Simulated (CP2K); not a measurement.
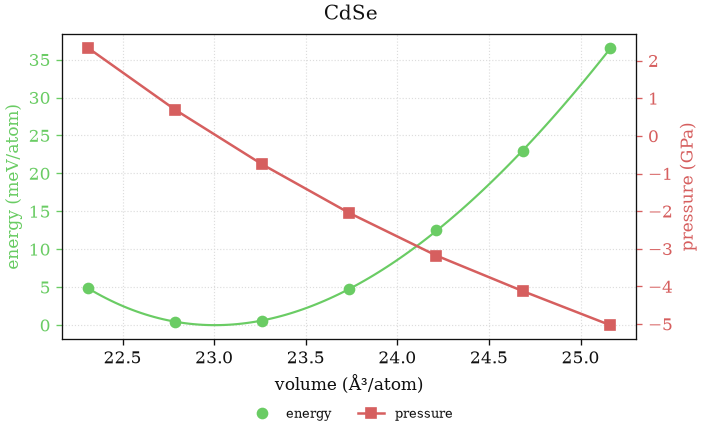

The plot gives the computed energy and pressure against volume for CdSe, space group Fm-3m (No. 225).

Cell as given: a = 4.064 Å, b = 4.064 Å, c = 4.064 Å, α = 60.00°, β = 60.00°, γ = 60.00°; 2 atoms.

How it was computed, with CP2K 2026.2: DFT in Gaussian orbitals with a plane-wave density, no spin polarisation; energies at scaled volumes of the given cell, shape and fractions fixed, counted from the fit's minimum, third-order Birch-Murnaghan fit. Level: r2SCAN.

| setting | value |
| --- | --- |
| k mesh | 8×8×8 |
| occupations | Fermi–Dirac |
| smearing width | 0.0259 eV |
| potentials | GTH SCAN with UZH TZVP basis |
| density cutoff | 9184 eV |
| program settings | ngrids 5, basis sets Cd TZVP-MOLOPT-SCAN-GTH-q12, basis sets Se TZVP-MOLOPT-SCAN-GTH-q6, cutoff ry 675 Ry, rel cutoff ry 60 Ry |

> How stiff is the solid, and where is its volume at rest?

A third-order Birch–Murnaghan fit gives V0 = 23.00 Å³/atom, B0 = 70 GPa and B′ = 5.5.

> How does the pressure vary with volume?

It falls from 2.33 GPa at volume 22.31 Å³/atom to −5.03 GPa at 25.16 Å³/atom, and changes sign near 23.01 Å³/atom.

The computed values:

```csv
volume (Å³/atom),energy (meV/atom),pressure (GPa)
22.31,4.85,2.33
22.79,0.43,0.69
23.26,0.59,-0.76
23.74,4.78,-2.05
24.21,12.56,-3.18
24.69,22.93,-4.13
25.16,36.51,-5.03
```

Timing: the r2SCAN equation of state behind this (2 atoms in its input) took 7.4 min (wall time) on one thread of Intel Xeon 6975P-C (Granite Rapids). The host was shared with other jobs.
